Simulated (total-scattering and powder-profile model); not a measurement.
# Ripples and resolution in the pair distribution function of Pb₂Rh

Pb₂Rh, tetragonal, space group I4/mcm (No. 140), a = 6.674 Å and c = 5.831 Å. G(r) was computed from the structure for X-rays, with the data cut at Q = 8 and 27 Å⁻¹.

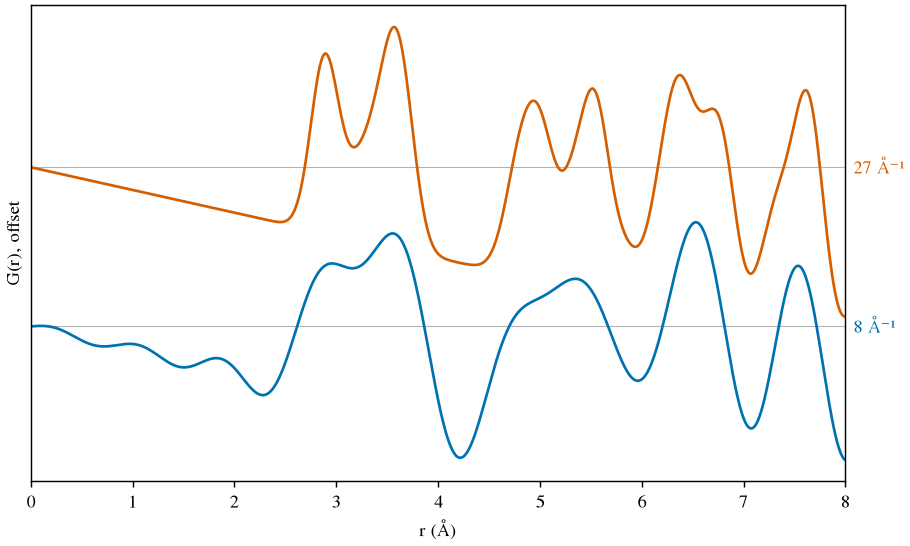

Two distances can be told apart only if they differ by about π/Q_max, which is 0.39 Å at 8 Å⁻¹ and 0.12 Å at 27 Å⁻¹. Thermal motion sets another limit: the pairs at the first distance alone give a peak about 0.32 Å wide, however far the data go. The cut also leaves ripples around every peak, with a period of about 2π/Q_max, 0.79 Å in the lowest curve. They are no distances, though they look like small peaks.
